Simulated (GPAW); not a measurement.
## NaScSe2: optical spectrum from first principles

Aim: the dielectric function of NaScSe2, and the optical constants that follow from it.

Method: DFT, PBE, plane-wave PAW (GPAW data sets), scalar-relativistic, RPA, optical limit, in GPAW 26.7.0.

## 1. The structure

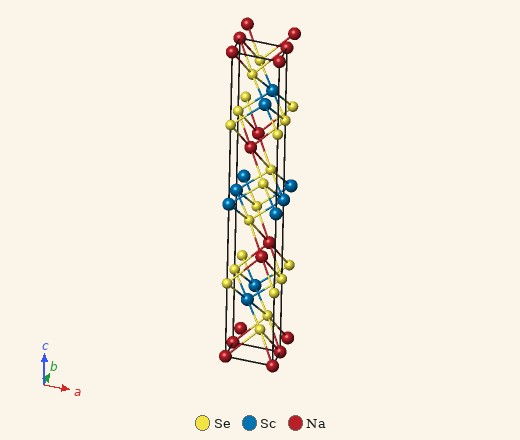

Start, viewed slightly off an axis; selenium yellow, scandium blue, sodium red. 1×2×1 cells are drawn. This picture shows the conventional cell, with its axes. Bonds to atoms that aren't drawn are left out. Some periodic images of atoms are drawn too.

Coordinates:

```cif
data_structure
_symmetry_space_group_name_H-M 'R-3m:H'
_symmetry_Int_Tables_number 166
_cell_length_a 3.9191
_cell_length_b 3.9191
_cell_length_c 20.7080
_cell_angle_alpha 90.000
_cell_angle_beta 90.000
_cell_angle_gamma 120.000
_cell_volume 275.45
loop_
_atom_site_label
_atom_site_type_symbol
_atom_site_symmetry_multiplicity
_atom_site_Wyckoff_symbol
_atom_site_fract_x
_atom_site_fract_y
_atom_site_fract_z
_atom_site_occupancy
Se1 Se 6 c 0.00000 0.00000 0.76042 1
Sc1 Sc 3 b 0.66667 0.33333 0.83333 1
Na1 Na 3 a 0.00000 0.00000 0.00000 1
```

## 2. Ground state

First the ground state: is it a metal or has it a gap?

This step: DFT, PBE, plane-wave PAW (GPAW data sets), scalar-relativistic, ground state (GPAW 26.7.0).

File gs.py:

```python
from ase import Atoms
from ase.dft.bandgap import bandgap
from gpaw import GPAW, PW, FermiDirac

atoms = Atoms(['Se', 'Se', 'Sc', 'Na'],
              cell=[[1.959549965388, 1.131346700007, 6.902670000000],
                    [-1.959549965388, 1.131346700007, 6.902670000000],
                    [0.000000000000, -2.262693400014, 6.902670000000]],
              scaled_positions=[[0.760420000000, 0.760420000000, 0.760420000000],
                                [0.239580000000, 0.239580000000, 0.239580000000],
                                [0.500000000000, 0.500000000000, 0.500000000000],
                                [0.000000000000, 0.000000000000, 0.000000000000]],
              pbc=[True, True, True])
atoms.calc = GPAW(mode=PW(500), xc='PBE', kpts={'size': (7, 7, 7), 'gamma': True},
                  occupations=FermiDirac(0.05), maxiter=150, txt='gs.txt')
print('energy (eV)', atoms.get_potential_energy())
print('Fermi level (eV)', atoms.calc.get_fermi_level())
print('valence electrons', atoms.calc.get_number_of_electrons())
print('gap (eV)', bandgap(atoms.calc, output=None)[0])
print('direct gap (eV)', bandgap(atoms.calc, direct=True, output=None)[0])
atoms.calc.write('gs.gpw')
```

Run with:

```bash
$ OMP_NUM_THREADS=1 python gs.py
```

Numbers of over 12 decimals in the logs are rounded to 6 here.

The log of the run:

```text
__  _  _
 | _ |_)|_||  |
 |__||  | ||/\| - 26.7.0

Versions:
  Python: 3.12.14
  ASE:    3.29.0
  Numpy:  2.5.5
  Scipy:  1.18.1
  Libxc:  7.0.0

Input parameters:
  mode=PW(ecut=500.0),
  kpts=MonkhorstPack(size=(7, 7, 7), gamma=True),
  maxiter=150,
  occupations=Occupations(name='fermi-dirac', width=0.05, fixmagmom=False),
  xc=XC(name='PBE')

Diagonalizing LCAO Hamiltonian
Converting LCAO to pw mode

       Se

       Sc

       Se

       Na

Atoms  # Å, Bohr magnetons
|   | symbol |         x |         y |         z |    initial magnetic moments |
| 0 |     Se | -0.000000 |  0.000000 | 15.746785 | ( 0.0000,  0.0000,  0.0000) |
| 1 |     Se |  0.000000 | -0.000000 |  4.961225 | ( 0.0000,  0.0000,  0.0000) |
| 2 |     Sc |  0.000000 |  0.000000 | 10.354005 | ( 0.0000,  0.0000,  0.0000) |
| 3 |     Na |  0.000000 |  0.000000 |  0.000000 | ( 0.0000,  0.0000,  0.0000) |

Unit cell  # Å
| periodic |         x |         y |        z |  lengths |    angles |
|      yes |  1.959550 |  1.131347 | 6.902670 | 7.264065 | 31.299905 |
|      yes | -1.959550 |  1.131347 | 6.902670 | 7.264065 | 31.299905 |
|      yes |  0.000000 | -2.262693 | 6.902670 | 7.264065 | 31.299905 |

Number of symmetries: 12
Symmetry operations  # r_c * U_cc + t_c -> r_c
|    | kind |            matrix            |
|  0 |  E   |  1, 0, 0,  0, 1, 0,  0, 0, 1 |
|  1 |  σ   |  1, 0, 0,  0, 0, 1,  0, 1, 0 |
|  2 |  σ   |  0, 1, 0,  1, 0, 0,  0, 0, 1 |
|  3 |  C3  |  0, 1, 0,  0, 0, 1,  1, 0, 0 |
|  4 |  C3  |  0, 0, 1,  1, 0, 0,  0, 1, 0 |
|  5 |  σ   |  0, 0, 1,  0, 1, 0,  1, 0, 0 |
|  6 |  C2  |  0, 0,-1,  0,-1, 0, -1, 0, 0 |
|  7 |  S6  |  0, 0,-1, -1, 0, 0,  0,-1, 0 |
|  8 |  S6  |  0,-1, 0,  0, 0,-1, -1, 0, 0 |
|  9 |  C2  |  0,-1, 0, -1, 0, 0,  0, 0,-1 |
| 10 |  C2  | -1, 0, 0,  0, 0,-1,  0,-1, 0 |
| 11 |  i   | -1, 0, 0,  0,-1, 0,  0, 0,-1 |

BZ-sampling:
  Number of BZ points: 343
  Number of IBZ points: 44

  Monkhorst-Pack size: [7, 7, 7]
  Monkhorst-Pack shift: [0, 0, 0]

K-points  # in reciprocal-cell coordinates
|     |                                coordinates |     weight |
|   0 | (  0.00000000,   0.00000000,   0.00000000) | 0.00291545 |
|   1 | (  0.14285714,   0.00000000,  -0.14285714) | 0.01749271 |
|   2 | (  0.14285714,   0.00000000,   0.00000000) | 0.01749271 |
|   3 | (  0.14285714,   0.14285714,  -0.14285714) | 0.01749271 |
|   4 | (  0.14285714,   0.14285714,   0.00000000) | 0.01749271 |
|   5 | (  0.14285714,   0.14285714,   0.14285714) | 0.00583090 |
|   6 | (  0.28571429,  -0.14285714,  -0.14285714) | 0.01749271 |
|   7 | (  0.28571429,   0.00000000,  -0.28571429) | 0.01749271 |
|   8 | (  0.28571429,   0.00000000,  -0.14285714) | 0.03498542 |
|   9 | (  0.28571429,   0.00000000,   0.00000000) | 0.01749271 |
| ... |                                            |            |
|  43 | (  0.42857143,   0.42857143,   0.42857143) | 0.00583090 |

Plane wave coefficients: 2347
Cutoff: 500.0 eV

Spin-components: 1 (collinear spins)
Bands:           22
Projectors:      21
Spin-degeneracy: 2
Datatype:        complex128

Parallelization:
  kpt:    1
  domain: 1
  band:   1

Density:
  Valence electrons: 30.0
  Components: 1
  Grid points: [40 40 40]
  Charge: 0.0  # |e|

Potential:
  Grid points: [40 40 40]

species:
  Se:
    name:    Selenium
    id:
    Z:       34.0
    valence: 6
    core:    28
    charge:  0.0  # [|e|]
    compensation charges:
      type: gauss
      rc: 0.27  # [Å]
      lmax: 2
    cutoffs:
      filter: 1.77  # [Å]
      core: 2.67  # [Å]
    projectors
    | kind |    occ | energy [eV] | rcut [Å] |
    |   4s |  2.000 |     -17.277 |    0.847 |
    |   4p |  4.000 |      -6.512 |    1.005 |
    |    s |        |       9.935 |    0.847 |
    |    p |        |      20.699 |    1.005 |
    |    d |        |       0.000 |    0.847 |

    Using partial waves for Se as LCAO basis

  Sc:
    name:    Scandium
    id:
    Z:       21.0
    valence: 11
    core:    10
    charge:  0.0  # [|e|]
    compensation charges:
      type: gauss
      rc: 0.39  # [Å]
      lmax: 2
    cutoffs:
      filter: 2.14  # [Å]
      core: 1.08  # [Å]
    projectors
    | kind |    occ | energy [eV] | rcut [Å] |
    |   3s |  2.000 |     -55.031 |    1.228 |
    |   4s |  2.000 |      -4.183 |    1.228 |
    |   3p |  6.000 |     -33.625 |    1.281 |
    |   4p |  0.000 |      -1.467 |    1.281 |
    |   3d |  1.000 |      -3.233 |    1.196 |
    |    d |        |      23.979 |    1.196 |

    Using partial waves for Sc as LCAO basis

  Na:
    name:    Sodium
    id:
    Z:       11.0
    valence: 7
    core:    4
    charge:  0.0  # [|e|]
    compensation charges:
      type: gauss
      rc: 0.37  # [Å]
      lmax: 2
    cutoffs:
      filter: 2.17  # [Å]
      core: 2.59  # [Å]
    projectors
    | kind |    occ | energy [eV] | rcut [Å] |
    |   3s |  1.000 |      -2.744 |    1.201 |
    |   2p |  6.000 |     -28.672 |    1.217 |
    |   3p |  0.000 |      -0.743 |    1.217 |
    |    s |        |      24.468 |    1.201 |
    |    d |        |       0.000 |    1.238 |

    Using partial waves for Na as LCAO basis

Reference energy: -157414.557879  # eV

eigensolver:
  PPCG
  Converge bands: occupied
  niter=2

density mixing:
  MSR1-Mixer
  Pratt-step length: 0.05
  Maximum mixing coefficient: 0.75
  Old densities: 10
  SVD Regularization: 0.005
  Good broyden scale: 1.0
  Trust region scale: 1.0
  Backstep threshold: 4.0
  History deletion threshold: 6.0
  Fourier metric: weight=20.0, sigma=0.015

occupation numbers:
  Fermi-Dirac:
    width: 0.0500  # eV

poisson solver:
  ecut: 4000.0  # eV

xc functional:
  name: PBE with 2 nearest neighbor stencil

convergence criteria:
- Maximum [total energy] change in last 3 cyles: 0.0005 eV / valence electron
- Maximum integral of absolute [dens]ity change: 0.0001 electrons / valence electron
- Maximum integral of absolute [eigenst]ate change: 4e-08 eV^2 / valence electron
maximum number of iterations: 150

SCF iterations
|iter     |      energy | eigst |  dens |
|iter:   1||  -19.759519 | -0.07 |       |
|iter:   2||  -19.643685 | -1.57 | -1.15 |
|iter:   3||  -19.322859 | -1.19 | -1.20 |
|iter:   4||  -19.333806 | -1.69 | -1.68 |
|iter:   5||  -19.342530 | -2.94 | -2.01 |
|iter:   6||  -19.337765c| -3.15 | -2.24 |
|iter:   7||  -19.337830c| -3.87 | -3.09 |
|iter:   8||  -19.337837c| -5.61 | -3.59 |
|iter:   9||  -19.337838c| -6.62 | -4.30c|
|iter:  10||  -19.337838c| -7.64c| -4.99c|

Converged in 10 steps
SCF loop duration: 108.956 s (10.896 s/step)
Energy contributions relative to reference atoms: (reference = -157414.557879)

Energy contributions:
  Kinetic:          24.598721
  Coulomb:         -25.169435
  Zero:              0.047285
  External:          0.000000
  Xc:              -18.814409
  Entropy:          -0.000000
  Spinorbit:         0.000000
  ----------------------------
  Free energy:     -19.337838
  Extrapolated:    -19.337838

dipole moment: (-0.000000, -0.000000, -19.324713)  # |e|*Ang

Fermi level: 4.886
Eigenvalues  # (at kpt = [0.000, 0.000, 0.000])
| band index |      eig [eV] | occ [0-2] |
|          0 |       -45.317 |     2.000 |
|        ... |               |           |
|          7 |        -8.350 |     2.000 |
|          8 |        -7.483 |     2.000 |
|          9 |         0.199 |     2.000 |
|         10 |         2.511 |     2.000 |
|         11 |         2.511 |     2.000 |
|         12 |         3.807 |     2.000 |
|         13 |         4.247 |     2.000 |
|         14 |         4.247 |     2.000 |
|         15 |         6.183 |     0.000 |
|         16 |         6.183 |     0.000 |
|         17 |         6.403 |     0.000 |
|         18 |         7.712 |     0.000 |
|         19 |         8.206 |     0.000 |
|         20 |         8.206 |     0.000 |
|         21 |         9.055 |     0.000 |

Gap: 1.300 eV
Transition (v -> c):
  (s=0, k=0, n=14, [0.00, 0.00, 0.00]) -> (s=0, k=39, n=15, [0.43, 0.43, -0.14])
Direct/indirect transitions are different
Direct gap: 1.936 eV
Transition at: (s=0, k=0, n=14, [0.00, 0.00, 0.00])

--- standard output ---
energy (eV) -19.337838
Fermi level (eV) 4.885553
valence electrons 30.0
gap (eV) 1.300490
direct gap (eV) 1.936134
```

It took 1.9 min on 1 thread of Arm Neoverse V1, shared host; peak memory 0.29 GiB.

Read-outs, printed or worked out from the files:

| Property | Result |
| --- | --- |
| energy | -19.34 eV |
| Fermi energy | 4.886 eV |
| gap on the k-mesh | 1.300 eV |
| direct gap on the mesh | 1.936 eV |
| electrons | 30 |

There is a gap, 1.30 eV on this mesh (points off the mesh can give less), so no carriers' term is needed.

## 3. Bands for the response

The response needs many more empty bands than the density does.

This step: DFT, PBE, plane-wave PAW (GPAW data sets), scalar-relativistic, bands at fixed density (GPAW 26.7.0).

File nscf.py:

```python
from ase.dft.bandgap import bandgap
from gpaw import GPAW, FermiDirac

calc = GPAW('gs.gpw').fixed_density(kpts={'size': (9, 9, 9), 'gamma': True}, nbands=65, convergence={'bands': 59},
                                    occupations=FermiDirac(0.001), txt='nscf.txt')
print('gap (eV)', bandgap(calc, output=None)[0])
print('direct gap (eV)', bandgap(calc, direct=True, output=None)[0])
print('top band over the Fermi level (eV)', min(calc.get_eigenvalues(kpt=k)[58] for k in range(len(calc.get_ibz_k_points()))) - calc.get_fermi_level())
calc.write('full.gpw', mode='all')
```

Run with:

```bash
$ OMP_NUM_THREADS=1 python nscf.py
```

The log of the run:

```text
Diagonalizing LCAO Hamiltonian
Converting LCAO to pw mode
convergence criteria:
- Maximum integral of absolute [eigenst]ate change: 4e-08 eV^2 / valence electron
maximum number of iterations: 150

SCF iterations
|iter     |      energy | eigst |  dens |
|iter:   1||             | +3.72 |       |
|iter:   2||             | +2.43 |       |
|iter:   3||             | +1.49 |       |
|iter:   4||             | +0.41 |       |
|iter:   5||             | -0.34 |       |
|iter:   6||             | -1.19 |       |
|iter:   7||             | -1.93 |       |
|iter:   8||             | -2.77 |       |
|iter:   9||             | -3.50 |       |
|iter:  10||             | -4.32 |       |
|iter:  11||             | -5.00 |       |
|iter:  12||             | -5.79 |       |
|iter:  13||             | -6.40 |       |
|iter:  14||             | -6.88 |       |
|iter:  15||             | -7.27 |       |
|iter:  16||             | -7.59c|       |
SCF steps: 16
  __  _  _
 | _ |_)|_||  |
 |__||  | ||/\| - 26.7.0

Versions:
  Python: 3.12.14
  ASE:    3.29.0
  Numpy:  2.5.5
  Scipy:  1.18.1
  Libxc:  7.0.0

Input parameters:
  mode=PW(ecut=500.0),
  convergence={'bands': 59},
  gpts=array([40, 40, 40]),
  kpts=MonkhorstPack(size=(9, 9, 9), gamma=True),
  maxiter=150,
  nbands=65,
  occupations=Occupations(name='fermi-dirac', width=0.001, fixmagmom=False),
  parallel={},
  xc=XC(name='PBE')

--- standard output ---
gap (eV) 1.289471
direct gap (eV) 1.936134
top band over the Fermi level (eV) 27.321271
```

It took 15 min on 1 thread; peak memory 0.5 GiB.

Numbers from this step:

- gap on the k-mesh: 1.289 eV

[end of part 1 of 2]

[Machine, clock and banner lines and Python warnings are left out of the logs.]

[Logs are printed without paths, hosts, clocks, repeated set-up lines and the standing remarks that a program may print on its own settings, such as how far it seeks lower states.]

[Hosts, paths, dates, database ids (printed as entryN), source tags and the programs' standing remarks are cut or masked in the printed files.]
